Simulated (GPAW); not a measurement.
# What local fields do to AlAs

AlAs, cubic, space group F4̄3m (No. 216), a = 5.661 Å. The run used LDA in GPAW, in the random-phase approximation with local fields, on a mesh of 16 × 16 × 16 k-points, with Lorentzian lines of 0.20 eV full width, widened afterwards by a Gaussian of 0.29 eV to dampen the ripples of the k-mesh.

The dashed curve comes from the same bands and matrix elements, but takes the inner field as uniform.

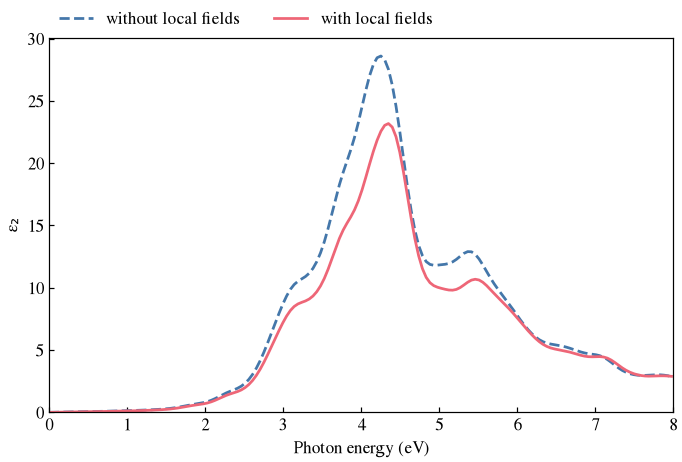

Local fields take the electrons' dielectric constant ε∞ from 10.21 to 8.89, a change of −12.9 %. Over the range shown they shrink the area under ε₂ by 15 %. The tallest peak of ε₂ stays near 4.3 eV while its height goes from 28.6 to 23.2.

Weak waves in the curves can still stem from the k-mesh. Excitons are missing, so measured absorption is stronger near its onset. The smallest gap of all, 1.34 eV on the mesh, is indirect; the weak absorption that sets in there needs phonons and is missing here. LDA as a rule gives too small gaps, so direct absorption probably starts at a higher energy in the real crystal.

Values given without a source come from calculations.

Measured cost of this study's runs, whether or not they are used above (GPAW, LDA, AlAs, 2 atoms, cutoff 450 eV), all on 1 thread of Arm Neoverse V1, shared host:

| run | k-mesh | local-field cutoff | wall time |
| --- | --- | --- | --- |
| SCF | 7×7×7 | – | 3.3 s |
| states at fixed density | 16×16×16 | – | 75 s |
| dielectric function | 16×16×16 | 120 eV | 20 s |

Each time is that of one step. Some steps read the files of earlier runs, which need not all be listed here.
